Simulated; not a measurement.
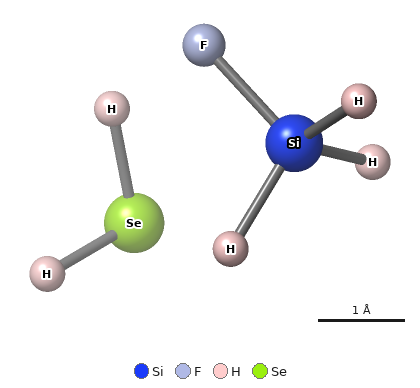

The structure (ball-and-stick view, seen at a tilt). Bond lengths as drawn: F–Si 1.60 Å, H–Se 1.47 Å and H–Si 1.48 Å.

## Single-point calculation, with input and output: SiH$_{5}$SeF

System: SiH$_{5}$SeF, SMILES [SiH3]F.[SeH2].
Method: RKS r2SCAN-D4/def2-TZVPPD.

The geometry: rigid move from PBE0-D4/def2-TZVP.

### Log
```
Functional definition: r2SCAN
  name "r2SCAN"
  cite "Furness, Kaplan, Ning, Perdew & Sun, J. Phys. Chem. Lett. 11, 8208 (2020) doi:10.1021/acs.jpclett.0c02405"
  cite "Furness, Kaplan, Ning, Perdew & Sun, J. Phys. Chem. Lett. 11, 9248 (2020) doi:10.1021/acs.jpclett.0c03077"
  parent r2scan
  parameter k0 = 0.174
  parameter k1 = 0.065
  parameter a1 = 4.9479
  exchange = r2scan_x(k0 = k0, k1 = k1, a1 = a1)
  correlation = r2scan_c
1220 factors; their error is unknown
mean field evaluation 1: about -76024.4302 eV, gradient 3.4e1 eV
mean field evaluation 2: about -76021.6278 eV, gradient 5.7e1 eV
mean field evaluation 4: about -76026.1845 eV, gradient 1.3e0 eV
mean field evaluation 8: about -76026.1593 eV, gradient 3.0e-2 eV
mean field -76026.15934606 eV, -2793.9098235861 hartree, gradient 6.7e-5 eV, S^2 0.000000; 0 other end points of the search recorded, 0 dependent functions left out
reference -76026.15936641 eV, -2793.9098243338 hartree; 31, 31 occupied and 199, 199 virtual orbitals, 1220 factors
Total energy: -76026.19200521 eV, -2793.9110237877 hartree
```

The run was set up as follows.

### Input file
```yaml
crystal:
  periodic: [false, false, false]
  atoms:
    - {symbol: Si, position_ang: [-0.036359, 0.067330, -1.405212]}
    - {symbol: F, position_ang: [0.733404, 1.208030, -0.579938]}
    - {symbol: H, position_ang: [0.267139, 0.285868, -2.840681]}
    - {symbol: H, position_ang: [-1.489536, 0.199733, -1.158365]}
    - {symbol: H, position_ang: [0.465260, -1.255319, -0.968978]}
    - {symbol: Se, position_ang: [-0.654430, -0.231664, 2.027765]}
    - {symbol: H, position_ang: [0.176481, 0.899987, 1.602707]}
    - {symbol: H, position_ang: [0.527910, -1.089564, 2.160950]}
basis:
  gaussian: {orbitals: "def2-TZVPPD.json"}
hamiltonian: {xc: r2scan, dispersion: d4}
```

Launched with:
```bash
dft run in.yaml --threads 4 --pin off --events-out ev --progress --plain --max-ram 9574MiB
```

### Key numbers

| quantity | value |
| --- | --- |
| outcome | converged |
| total energy | −76026.1920 eV |
| mean-field energy | −76026.1594 eV |
| dispersion energy | −0.0326 eV |
| SCF solution under orbital rotations | stable |
| hardware | 4 threads of Intel Xeon, 15 GiB of memory available, shared host |
| wall time | 1.9 s (CPU time 6.3 s) |
| peak memory | 0.46 GiB |
